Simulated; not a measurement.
# Formation energy of V_O in MgO

An O vacancy (V_O) in MgO (Fm3̄m), in a supercell of 216 atoms. The energies are PBE0 results of an electronic-structure code. Formation energies are given under O-rich conditions. The solid line is the lowest formation energy, dotted lines continue each charge state, and the slope is the charge.

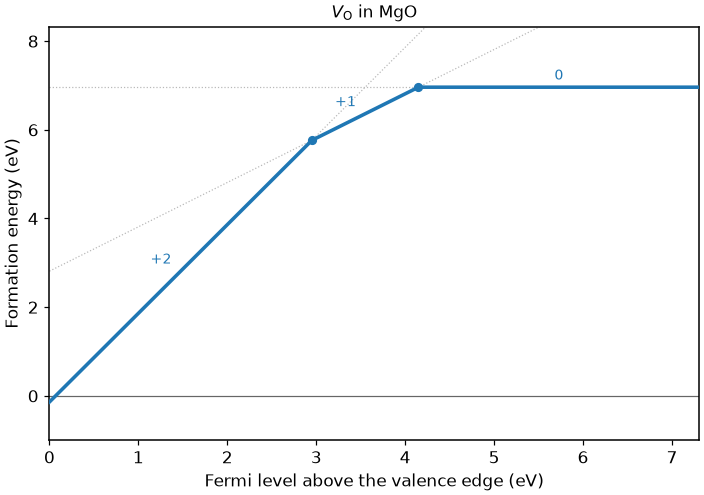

**Which charge state is the lowest with the Fermi level 1.5 eV above the valence edge, and what does the defect cost there?** +2, at 2.86 eV.

**Where is the level ε(+1/0)?** 4.15 eV above the valence edge, which is 3.16 eV below the conduction edge.

**Does it act as a donor or an acceptor when the Fermi level is in the middle of the gap?** As a donor: it is positively charged.

Where a line runs below zero the crystal would take up the defect until the Fermi level has moved. Charge states from +2 to 0 were run. The corrections for finite cell size reach 0.55 eV. The gap is 7.31 eV in PBE0. Each limit is set by that element alone; where another compound of these elements is stable, the true range is narrower.

Unless a measurement is named, the values are calculated.

Wall times in the study that this comes from, which may hold more runs than are used here, on shared hosts:

| run | level | formula | atoms | charge | k-mesh | cutoff | hardware | wall time |
| --- | --- | --- | --- | --- | --- | --- | --- | --- |
| cell relaxation | PBE0 | MgO | 2 | 0 | 8×8×8 | 420 eV | 10 threads of AMD EPYC 7R13 (Zen 3) | 9 s |
| relaxation of atoms, from a saved state | PBE0 | Mg108O107 | 215 | 0 | 1×1×1 | 420 eV | 1 × NVIDIA H100 80GB HBM3 with 10 threads of AMD EPYC 7R13 (Zen 3) | 27 s |
| relaxation of atoms, from a saved state | PBE0, spin-polarised | Mg108O107 | 215 | +1 | 1×1×1 | 420 eV | 1 × NVIDIA H100 80GB HBM3 with 10 threads of AMD EPYC 7R13 (Zen 3) | 77 s |
| relaxation of atoms, from a saved state | PBE0 | Mg108O107 | 215 | +2 | 1×1×1 | 420 eV | 1 × NVIDIA H100 80GB HBM3 with 10 threads of AMD EPYC 7R13 (Zen 3) | 36 s |
| SCF, from a saved state | PBE0 | Mg108O107 | 215 | 0 | 1×1×1 | 420 eV | 1 × NVIDIA H100 80GB HBM3 with 10 threads of AMD EPYC 7R13 (Zen 3) | 19 s |
| SCF and fields at the nuclei, from a saved state | PBE0, spin-polarised | Mg108O107 | 215 | +1 | 1×1×1 | 420 eV | 1 × NVIDIA H100 80GB HBM3 with 10 threads of AMD EPYC 7R13 (Zen 3) | 43 s |
| SCF, from a saved state | PBE0 | Mg108O107 | 215 | +2 | 1×1×1 | 420 eV | 1 × NVIDIA H100 80GB HBM3 with 10 threads of AMD EPYC 7R13 (Zen 3) | 28 s |
| SCF and bands | PBE0 | MgO | 8 | 0 | 3×3×3 | 420 eV | 1 × NVIDIA H100 80GB HBM3 with 10 threads of AMD EPYC 7R13 (Zen 3) | 11 s |
| place-levels (post-processing) | PBE0 | Mg108O107 | 215 | 0 | – | – | 10 threads of AMD EPYC 7R13 (Zen 3) | 0.49 s |

Each time is that of one step. Some steps read the files of earlier runs, which need not all be listed here.
